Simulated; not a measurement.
# Single-point calculation, with input and output: Cu₃₂O₃ (charge +1) (part 1 of 2)

- system: Cu₃₂O₃ (defect cell, 35 atoms in the cell, total charge +1)
- method: DFT PBE, scalar-relativistic, plane waves, PAW, spin-polarised

The structure derives from a Materials Project entry. Figures and captions count atoms from 1; the log counts them from 0 in places.

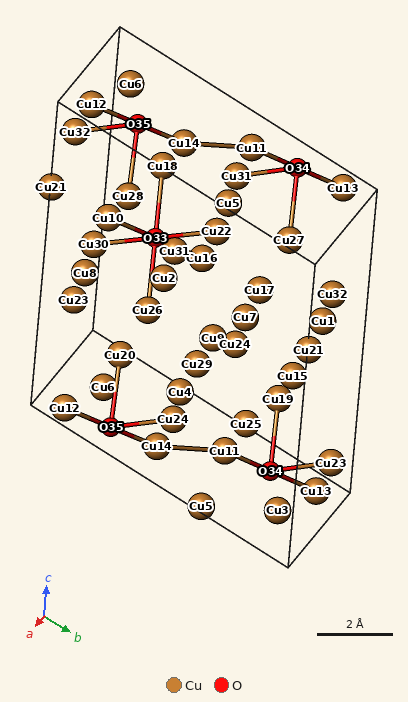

*The input geometry (ball-and-stick view of the cell of the calculation, seen slightly off an axis; atoms are numbered from 1 in the order of the input). An atom can appear more than once, as a periodic image.*

Input file
```yaml
crystal:
  lattice:
    - [6.175568, 0.0, -5.436576]
    - [-6.175568, 0.0, -5.436576]
    - [0.0, 6.31918, 5.436576]
  atoms:
    - { symbol: Cu, position: [0.160462902, 0.8749186026, 0.5388004066] }
    - { symbol: Cu, position: [0.6645996753, 0.3791140247, 0.5390335017] }
    - { symbol: Cu, position: [0.6642622347, 0.8740445122, 0.0384885401] }
    - { symbol: Cu, position: [0.1650869551, 0.3747612417, 0.0382421512] }
    - { symbol: Cu, position: [0.8372393295, 0.6273435283, -0.0373642331] }
    - { symbol: Cu, position: [0.3362160417, 0.1263232595, -0.0371855692] }
    - { symbol: Cu, position: [0.340663366, 0.6260432754, 0.4619343145] }
    - { symbol: Cu, position: [0.8366066126, 0.1219780942, 0.4618439287] }
    - { symbol: Cu, position: [0.9074180515, 0.6293969885, 0.5363173896], spin: 0.2 }
    - { symbol: Cu, position: [0.427964594, 0.1071824975, 0.5344276852] }
    - { symbol: Cu, position: [0.4244605105, 0.6114305582, 0.0351437981] }
    - { symbol: Cu, position: [0.9220782342, 0.109519056, 0.0308953877] }
    - { symbol: Cu, position: [0.076846987, 0.8898671417, -0.0339694626] }
    - { symbol: Cu, position: [0.5793696748, 0.3919520714, -0.0295195224] }
    - { symbol: Cu, position: [0.5938044736, 0.8716177724, 0.4644265534], spin: 0.2 }
    - { symbol: Cu, position: [0.0732191901, 0.3936115116, 0.4658705484] }
    - { symbol: Cu, position: [0.7124495835, 0.7460634251, 0.7087829429], spin: 0.2 }
    - { symbol: Cu, position: [0.2029472397, 0.2443958846, 0.7236159124] }
    - { symbol: Cu, position: [0.2110682538, 0.7483913059, 0.2281674903] }
    - { symbol: Cu, position: [0.7058100637, 0.2527707193, 0.2294470216] }
    - { symbol: Cu, position: [0.9636606475, 0.9970926772, 0.7088585905], spin: 0.2 }
    - { symbol: Cu, position: [0.4799570063, 0.5216360784, 0.7238031079] }
    - { symbol: Cu, position: [0.4805169679, 1.0180826087, 0.2283312078] }
    - { symbol: Cu, position: [0.9775421821, 0.5240529895, 0.2289493749] }
    - { symbol: Cu, position: [0.7889270819, 0.7551730592, 0.292151812], spin: 0.2 }
    - { symbol: Cu, position: [0.2982847675, 0.2565824832, 0.2774612663] }
    - { symbol: Cu, position: [0.2902901576, 0.7527062526, 0.7726415354] }
    - { symbol: Cu, position: [0.7955509853, 0.2485812605, 0.7716119929] }
    - { symbol: Cu, position: [0.5375807371, 0.5039895324, 0.2921489406], spin: 0.2 }
    - { symbol: Cu, position: [0.0216468317, -0.0202731523, 0.2773332001] }
    - { symbol: Cu, position: [0.0207343141, 0.4828491808, 0.7724033233] }
    - { symbol: Cu, position: [0.5235704572, -0.023180053, 0.7716270216] }
    - { symbol: O, position: [0.2509690921, 0.2509181087, 0.5011799867] }
    - { symbol: O, position: [0.2504343283, 0.7503334525, -5.4548e-06] }
    - { symbol: O, position: [0.7502605007, 0.2502469295, -7.90358e-05] }
magnetization:
  spin_polarized: true
total_charge: 1
basis:
  ecutwfc: 420
  fft_grid_basis: typed
kpoints:
  mp_grid: { grid: [2, 2, 2] }
hamiltonian:
  xc: pbe
  pseudopotentials: { kind: paw }
scf:
  occupations: { method: gaussian, width: 0.05 }
output:
  forces: true
  stress: false
  eigenvalues: true
  bader: true
  write_density: true
  volumetric_format: npy
  populations: true
```

Run as:
```bash
dft run input.yaml --threads 4 --pin off --max-ram 10240MiB --backend cpu --events-out ev --progress --plain --runs-dir out
```

The program's output
```
Engine: dft, x86_64-unknown-linux-gnu
Pseudopotentials: kind: paw
Pseudopotential: Cu, paw, valence charge 19, recommended cutoff 420 eV (normal), Cu.paw
Pseudopotential: O, paw, valence charge 6, recommended cutoff 420 eV (normal), O.paw
Functional definition: PBE
  parameter kappa = 0.804
  parameter beta = 0.06672455060314922
  exchange = pbe_x(kappa = kappa, mu = beta*pi^2/3)
  correlation = pbe_c(beta = beta)
Crystal: 35 atoms, lattice volume = 424.320 Å³
Basis set: ecut = 420 eV, 8271 PW (Γ), exchange–correlation on 120×120×120 points (8 copies of the dense FFT grid, shifted against one another)
Bands: 376, of which v1, the nominal top of the filled ones, is band 313 counted from 1 (312 counted from 0)
Symmetry: 1 space group operations
Space group: P1 (ITA 1), of the structure as read, at distance tolerance 7.5e-5 Å
Magnetic group: BNS 1.1 (UNI 1), of the structure as read, at distance tolerance 7.5e-5 Å
k-points: 8
Non-local potential: Cu, projectors of the file, l = 0: 3, l = 1: 2, l = 2: 3, l = 3: 1
Non-local potential: O, projectors of the file, l = 0: 2, l = 1: 2, l = 2: 1
PAW form: soft (Blöchl's): semilocal exchange-correlation on the pseudo side does not see the compensation charge
PAW one-centre angular grid: Cu, 590 points (default); XC on 64 Gauss nodes
PAW one-centre angular grid: O, 110 points (default); XC on 64 Gauss nodes
Initial density: superposition of atomic densities (chi_scale 0.1, normalization cell, long waves kept (reshape's long-wave potential 0.47 eV rms))
Starting moments: Σ|m| = 1.2 μB on 6 of 35 sites
Initial wavefunctions: pseudopotential atomic-orbital guess
Functional: x = pbe(κ = 0.804, μ = 0.2195149727645171), c = pbe(β = 0.06672455060314922)
SCF iter   1: F=—  HF=-213739.352985 eV  |F-HF|=—  |Δ(HF+E_count)|=         —  Δρ=9.09e-2 (↑9.09e-2 ↓8.92e-2)  dr2=1.99e2  dr2_m=4.09e-1  M=0.075 μB ∫|m|=0.183 μB  β_m=0.30  ethr=3.10e-3  ⟨swp⟩=4.0  Hψ=17849  notcnv=0  defer=215
preconditioner: auto → Kerker (q_TF=auto, 2.910 Å⁻¹)  [metal: Δε(μ)=0.018 eV  Ē_g=9.336 eV  σ=0.050 eV  W_gap=0.19  n_scr=164 (ndim 8)  ℏωp=34.6 eV  f_vac=0.000  D(μ)=13.83/eV (n_scr^D=104)]
spin=Collinear: Kerker preconditioning applied to the charge; magnetization (m = ρ↑ − ρ↓) channel mixes plain (no charge-response kernel on spin).
SCF iter   2: F=—  HF=-213723.616855 eV  |F-HF|=—  |Δ(HF+E_count)|=    1.57e1  Δρ=3.45e-2 (↑3.45e-2 ↓2.93e-2)  dr2=3.38e1  dr2_m=2.05e-1  M=0.075 μB ∫|m|=0.174 μB  β_m=0.30  ethr=3.10e-3  ⟨swp⟩=3.0  Hψ=12172  notcnv=0  defer=888
SCF iter   3: F=—  HF=-213720.580866 eV  |F-HF|=—  |Δ(HF+E_count)|=    3.04e0  Δρ=2.84e-2 (↑2.81e-2 ↓2.84e-2)  dr2=2.95e1  dr2_m=1.18e-1  M=0.083 μB ∫|m|=0.124 μB  β_m=0.30  ethr=3.10e-3  ⟨swp⟩=2.7  Hψ=8346  notcnv=0  defer=872
SCF iter   4: F=—  HF=-213717.994205 eV  |F-HF|=—  |Δ(HF+E_count)|=    2.59e0  Δρ=1.54e-2 (↑1.54e-2 ↓1.45e-2)  dr2=1.01e1  dr2_m=6.18e-2  M=0.113 μB ∫|m|=0.128 μB  β_m=0.30  ethr=3.10e-3  ⟨swp⟩=2.2  Hψ=5719  notcnv=0  defer=872
SCF iter   5: F=—  HF=-213715.275592 eV  |F-HF|=—  |Δ(HF+E_count)|=    2.72e0  Δρ=1.62e-2 (↑1.62e-2 ↓1.58e-2)  dr2=2.52e0  dr2_m=3.37e-2  M=0.071 μB ∫|m|=0.093 μB  β_m=0.30  ethr=1.62e-3  ⟨swp⟩=2.2  Hψ=10042  notcnv=0  defer=866
SCF iter   6: F=—  HF=-213715.406919 eV  |F-HF|=—  |Δ(HF+E_count)|=   1.31e-1  Δρ=1.14e-2 (↑1.10e-2 ↓1.14e-2)  dr2=1.22e0  dr2_m=2.00e-2  M=0.047 μB ∫|m|=0.068 μB  β_m=0.30  ethr=4.04e-4  ⟨swp⟩=2.0  Hψ=6168  notcnv=0  defer=876
SCF iter   7: F=—  HF=-213715.735771 eV  |F-HF|=—  |Δ(HF+E_count)|=   3.29e-1  Δρ=4.47e-3 (↑4.47e-3 ↓4.35e-3)  dr2=4.27e-1  dr2_m=1.15e-2  M=0.038 μB ∫|m|=0.054 μB  β_m=0.30  ethr=1.96e-4  ⟨swp⟩=2.6  Hψ=8042  notcnv=0  defer=876
SCF iter   8: F=—  HF=-213715.397310 eV  |F-HF|=—  |Δ(HF+E_count)|=   3.38e-1  Δρ=3.84e-3 (↑3.52e-3 ↓3.84e-3)  dr2=1.34e-1  dr2_m=6.72e-3  M=0.025 μB ∫|m|=0.040 μB  β_m=0.30  ethr=6.82e-5  ⟨swp⟩=2.0  Hψ=9831  notcnv=0  defer=876
Mixer restart at iter 8: flushing history
spin-set hold released at iteration 8 (site moments contracting): the magnetisation degrees of freedom join the quasi-Newton model from the next iteration; the mixer history was flushed
SCF iter   9: F=—  HF=-213715.494394 eV  |F-HF|=—  |Δ(HF+E_count)|=   9.71e-2  Δρ=2.78e-3 (↑2.78e-3 ↓2.62e-3)  dr2=7.06e-2  dr2_m=3.81e-3  M=0.021 μB ∫|m|=0.033 μB  β_m=0.65  ethr=2.14e-5  ⟨swp⟩=2.0  Hψ=8086  notcnv=0  defer=876
SCF iter  10: F=—  HF=-213715.660187 eV  |F-HF|=—  |Δ(HF+E_count)|=   1.66e-1  Δρ=5.10e-3 (↑5.00e-3 ↓5.10e-3)  dr2=3.22e-1  dr2_m=4.10e-4  M=0.006 μB ∫|m|=0.012 μB  β_m=0.62  ethr=1.13e-5  ⟨swp⟩=2.0  Hψ=10280  notcnv=0  defer=876
SCF iter  11: F=—  HF=-213715.611223 eV  |F-HF|=—  |Δ(HF+E_count)|=   4.90e-2  Δρ=1.75e-3 (↑1.66e-3 ↓1.75e-3)  dr2=3.21e-2  dr2_m=7.98e-5  M=-0.003 μB ∫|m|=0.003 μB  β_m=0.65  ethr=1.13e-5  ⟨swp⟩=2.1  Hψ=10282  notcnv=0  defer=876
SCF iter  12: F=—  HF=-213715.621160 eV  |F-HF|=—  |Δ(HF+E_count)|=   9.94e-3  Δρ=1.06e-3 (↑1.06e-3 ↓1.05e-3)  dr2=1.10e-2  dr2_m=1.59e-7  M=-0.000 μB ∫|m|=0.001 μB  β_m=0.55  ethr=5.13e-6  ⟨swp⟩=2.0  Hψ=10844  notcnv=0  defer=876
SCF iter  13: F=—  HF=-213715.621517 eV  |F-HF|=—  |Δ(HF+E_count)|=   3.57e-4  Δρ=3.74e-4 (↑3.50e-4 ↓3.74e-4)  dr2=3.35e-3  dr2_m=1.21e-5  M=0.001 μB ∫|m|=0.003 μB  β_m=0.48  ethr=1.76e-6  ⟨swp⟩=2.0  Hψ=10919  notcnv=0  defer=876
SCF iter  14: F=—  HF=-213715.621200 eV  |F-HF|=—  |Δ(HF+E_count)|=   3.17e-4  Δρ=1.37e-4 (↑1.25e-4 ↓1.37e-4)  dr2=1.09e-3  dr2_m=6.27e-6  M=0.001 μB ∫|m|=0.002 μB  β_m=0.61  ethr=5.36e-7  ⟨swp⟩=2.0  Hψ=7995  notcnv=0  defer=876
SCF iter  15: F=—  HF=-213715.621034 eV  |F-HF|=—  |Δ(HF+E_count)|=   1.67e-4  Δρ=1.16e-4 (↑1.16e-4 ↓1.16e-4)  dr2=3.24e-4  dr2_m=5.24e-9  M=-0.000 μB ∫|m|=0.000 μB  β_m=0.57  ethr=1.75e-7  ⟨swp⟩=2.0  Hψ=7897  notcnv=0  defer=876
SCF iter  16: F=—  HF=-213715.621063 eV  |F-HF|=—  |Δ(HF+E_count)|=   2.91e-5  Δρ=1.13e-4 (↑1.13e-4 ↓1.05e-4)  dr2=2.01e-4  dr2_m=3.72e-7  M=-0.000 μB ∫|m|=0.000 μB  β_m=0.48  ethr=5.18e-8  ⟨swp⟩=2.0  Hψ=7860  notcnv=0  defer=876
SCF iter  17: F=—  HF=-213715.621072 eV  |F-HF|=—  |Δ(HF+E_count)|=   8.98e-6  Δρ=3.93e-5 (↑3.93e-5 ↓2.66e-5)  dr2=2.30e-5  dr2_m=7.15e-7  M=-0.000 μB ∫|m|=0.000 μB  β_m=0.66  ethr=3.22e-8  ⟨swp⟩=2.0  Hψ=7289  notcnv=0  defer=876
SCF iter  18: F=—  HF=-213715.621415 eV  |F-HF|=—  |Δ(HF+E_count)|=   3.43e-4  Δρ=3.44e-5 (↑2.95e-5 ↓3.44e-5)  dr2=1.05e-5  dr2_m=1.49e-7  M=-0.000 μB ∫|m|=0.000 μB  β_m=0.55  ethr=3.68e-9  ⟨swp⟩=2.0  Hψ=8031  notcnv=0  defer=876
SCF iter  19: F=—  HF=-213715.621413 eV  |F-HF|=—  |Δ(HF+E_count)|=   1.99e-6  Δρ=1.70e-5 (↑1.70e-5 ↓1.29e-5)  dr2=2.96e-6  dr2_m=4.77e-8  M=-0.000 μB ∫|m|=0.000 μB  β_m=0.53  ethr=1.67e-9  ⟨swp⟩=2.0  Hψ=10092  notcnv=0  defer=876
SCF iter  20: F=—  HF=-213715.621413 eV  |F-HF|=—  |Δ(HF+E_count)|=   2.66e-7  Δρ=7.49e-6 (↑7.49e-6 ↓7.16e-6)  dr2=6.94e-7  dr2_m=9.07e-9  M=-0.000 μB ∫|m|=0.000 μB  β_m=0.47  ethr=4.74e-10  ⟨swp⟩=2.0  Hψ=7767  notcnv=0  defer=876
SCF iter  21: F=—  HF=-213715.621413 eV  |F-HF|=—  |Δ(HF+E_count)|=   4.25e-9  Δρ=4.28e-6 (↑3.76e-6 ↓4.28e-6)  dr2=1.50e-7  dr2_m=3.08e-9  M=-0.000 μB ∫|m|=0.000 μB  β_m=0.50  ethr=1.11e-10  ⟨swp⟩=2.0  Hψ=10124  notcnv=0  defer=876
SCF iter  22: F=—  HF=-213715.621413 eV  |F-HF|=—  |Δ(HF+E_count)|=   6.24e-8  Δρ=2.65e-6 (↑2.24e-6 ↓2.65e-6)  dr2=5.44e-8  dr2_m=1.47e-9  M=-0.000 μB ∫|m|=0.000 μB  β_m=0.55  ethr=1.60e-11  ⟨swp⟩=9.1  Hψ=27794  notcnv=0
SCF iter  23: F=—  HF=-213715.621413 eV  |F-HF|=—  |Δ(HF+E_count)|=   9.75e-9  Δρ=2.33e-6 (↑1.99e-6 ↓2.33e-6)  dr2=5.64e-8  dr2_m=7.32e-10  M=-0.000 μB ∫|m|=0.000 μB  β_m=0.46  ethr=8.70e-12  ⟨swp⟩=3.1  Hψ=15805  notcnv=0
SCF iter  24: F=-213715.621413 eV  HF=-213715.621413 eV  |F-HF|=7.68e-9  |Δ(HF+E_count)|=   8.99e-9  Δρ=7.88e-7 (↑6.46e-7 ↓7.88e-7)  dr2=8.93e-9  dr2_m=1.44e-10  M=-0.000 μB ∫|m|=0.000 μB  ethr=8.70e-12  ⟨swp⟩=3.0  Hψ=13750  notcnv=0
SCF 1 converged in 24 iterations: F = -213715.621413 eV  dr2 = 8.93e-9
  greatest PAW one-centre occupation: 1.000 electrons in one spin orbital (limit 2), on the Cu atom at site 29 (counted from 0), in its partial waves of l = 0
```

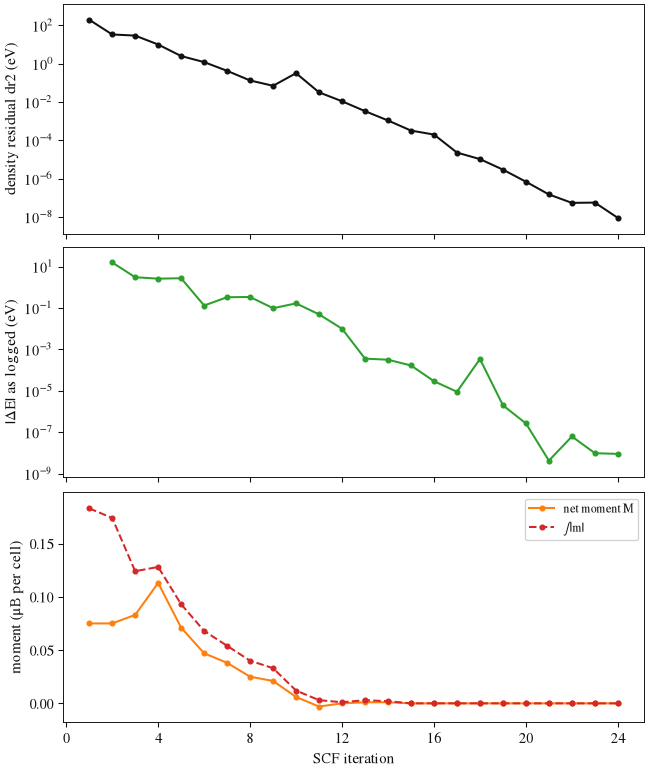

*Convergence of the self-consistent field: density residual dr2, size of the energy change and magnetic moment against the SCF iteration.*

The residual comes down, with one marked jump up, by a factor of about 5, at step 10. The net moment goes from 0.1 to 0.0 μB per cell, and ∫|m| falls to zero.

```
WARN: the starting moments were not kept: the SCF closed with an absolute magnetisation of 1.3e-5 μB, where they sum to 1.2 μB in size (6 sites). That is at most 0.1 of that sum. Measured as dr2_m measures the in/out step, that magnetisation stands 1.7e-11 eV from none, at or under the dr2_threshold of 1.0e-7 eV: it is no larger than a step whose dr2_m would equal this threshold. The system may hold no moment; this SCF shows only that its start led to no more than that. To try another start: raise the starting moments (crystal.atoms[].spin, magnetization.per_species, magnetization.initial_magnetization, or on a non-collinear deck that types none of these the spinor_matrix: blocks that start its atoms; where the total moment is fixed, keep their sum and leave initial_magnetization as it is; typed ones take the place of any that the run laid by itself, positive ones on a crystal's lanthanoids without a Hubbard term where scf.initial_density.shell_occupations: [] is typed) or, if the notice of its spin-set hold's release reads "site moments contracting" or "site moments show no strong build", lengthen the hold (scf.mixing.spin_hold: { on: { confirm: 4 } }). Each may lead to a state that holds a moment. A second SCF, from the converged charge density, with the starting moments and any scf.initial_density.shell_occupations laid on it anew, would have followed, and was not run: the deck does not ask for one (magnetization.retry_lost_moments is false, the default). To let it run, set magnetization.retry_lost_moments: true and run the deck again, where that key's refused combinations let it; where memory then withholds it, that run's warning says so.
SCF converged after 24 iterations
Magnetization: -0.0000 μB (312.5000 up, 312.5000 down)
Absolute magnetization: 0.0000 μB (∫|ρ↑−ρ↓|, with the PAW one-centre terms)
Spin contamination: 0.0000 ħ² per cell (⟨S²⟩ above its minimum at these occupations)
Per-site moments (μB) at R_I (Å): [(1.1949833060221314e-8, 1.020372667771788), (1.2797141594545974e-8, 1.0205221862863811), (-5.304889949181178e-8, 1.0254696356987516), (-5.382667366069522e-8, 1.0255198457233172), (-5.235088066564111e-8, 1.025176105891623), (-5.3815790529976573e-8, 1.0252139631868615), (1.197542055285973e-8, 1.02042988064546), (1.3895792333203183e-8, 1.0203841101799573), (-5.801555857466104e-7, 1.0393613099187569), (-4.473710421597089e-8, 0.8216210023145784), (6.848079740925601e-8, 0.8024103985476307), (-1.7641891114717413e-8, 0.8002689101003531), (5.7960323711217055e-8, 0.8025495216291927), (-8.827941086088763e-9, 0.8000032552729934), (-5.774456336475998e-7, 1.0386998896097142), (-4.06103159762344e-8, 0.8214768928031234), (-5.701256116676953e-7, 1.0402677244304723), (5.359271424781353e-8, 0.856266016265788), (-7.220623519572771e-8, 0.8532646682972136), (-1.42877644895681e-7, 0.8618948702148026), (-5.695329200596593e-7, 1.0402032579359086), (5.433662139701589e-8, 0.8568362581540581), (-7.279658325990287e-8, 0.8536536121221985), (-1.457569333846804e-7, 0.8617989669585763), (-5.727670765794563e-7, 1.0403452909137676), (5.5327183821224136e-8, 0.8581252777687619), (-6.824920872603999e-8, 0.851952982042689), (-1.444121389650696e-7, 0.8604535349205837), (-5.725188465174289e-7, 1.0402680707510095), (5.5016354028549836e-8, 0.8583689694036375), (-6.914928571949151e-8, 0.852489504976927), (-1.4652544272609386e-7, 0.8601730283950001), (2.8626656660148357e-7, 0.8214768928031234), (5.3751173156814976e-8, 0.8024103985476307), (-3.948498208989597e-7, 0.8000032552729934)]
Free energy (F): -213715.621413 eV
Harris-Foulkes:  -213715.621413 eV  (|F-HF|=7.68e-9)
Internal energy: -213715.602119 eV  (E = F + TS)
E sigma→0 (E₀):  -213715.611766 eV
Entropy (-TS):   -0.019293 eV (-0.551 meV/atom)
Fermi energy:    15.084397 eV
--- Per-component energies (eV) ---
  E_band       = -12303.972754
  E_kinetic    = 10086.426254
  E_local      = -135908.185704  (includes V_loc(G=0)·N_el)
  E_nonlocal   = 12671.573336
  E_hartree    = 59717.523781
  E_xc         = -3055.801232
  E_vxc        = -3938.853895  (∫ρ·V_xc dr)
  E_paw        = -53731.206771  (= ΣΔE_a)
  E_vpaw       = -14650.004461  (= ΣTr[D̂ρ^β])
  E_aug_tail   = 0.015795  (compensation charges beyond the density's cutoff)
  E_ewald      = -103495.947580
  E_smearing   = -0.019293  (= −TS)
  E_closure    = 0.000000  (closes the sum)
  E_deformation_potential = 20.905963  (in the stress; not in F)
  Σ components = -213715.621413   (vs F -213715.621413, Δ=0.00e0)
```

The run behind this (35 atoms in its input) took 3.6 min (wall time) on 4 threads of Intel Xeon Platinum 8259CL (Skylake/Cascade Lake), with a peak memory of 4.1 GiB. The host was shared, and the program was a development build.
